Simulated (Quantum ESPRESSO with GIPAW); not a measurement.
# ¹³C shift of KHCO₃, calculated and measured

Kalicinite (KHCO₃), space group P2₁/c, No. 14. The magnetic shielding tensors come from a GIPAW calculation (PBEsol, Quantum ESPRESSO), after atoms and cell had been relaxed with PBEsol-D3(BJ). A straight line, fitted to 5 measured shifts of other solids with a scatter of 0.8 ppm, turns shielding into shift; the zero is tetramethylsilane. The spectrum is drawn from the tensors for spinning at 12.5 kHz in 11.7 T, with lines 0.80 ppm wide; couplings between nuclei are left out.

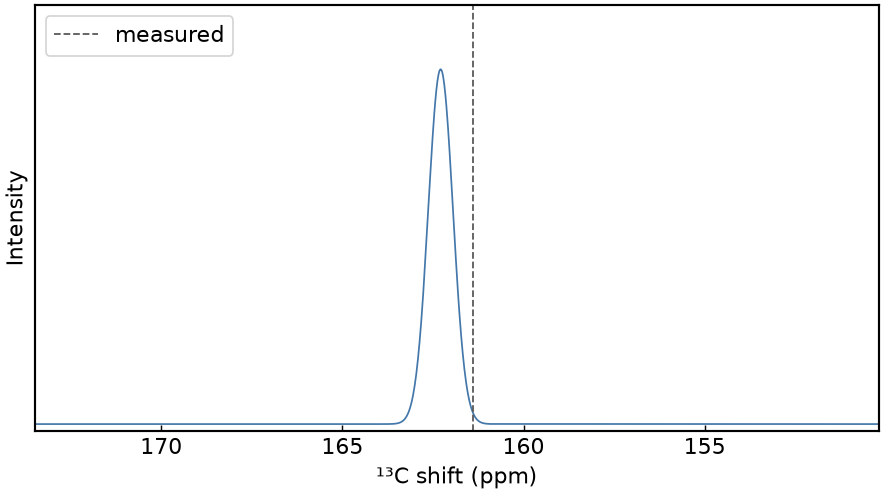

All C atoms are equivalent, each with three O at 1.26 to 1.34 Å.

Spinning sidebands, none over 3 % of the strongest line, lie outside the window. Measured shift (dashed): 161.4 ppm, in “Capturing carbon dioxide from air with charged-sorbents” (2024, PMC11186774). The calculation misses it by 0.9 ppm.

Measured cost of this study's runs, whether or not they are used above (PBEsol, KHCO3, 24 atoms, k-mesh 4×3×1, cutoff 55 Ry), all on 8 MPI ranks of Arm Neoverse V2, shared host:

| program | run | wall time |
| --- | --- | --- |
| Quantum ESPRESSO's pw.x | SCF | 76 s |
| Quantum ESPRESSO's gipaw.x | NMR shieldings | 8.7 min |

Each time is that of one step. Some steps read the files of earlier runs, which need not all be listed here.

[This study's Quantum ESPRESSO runs used a patched development version (8.0dev).]
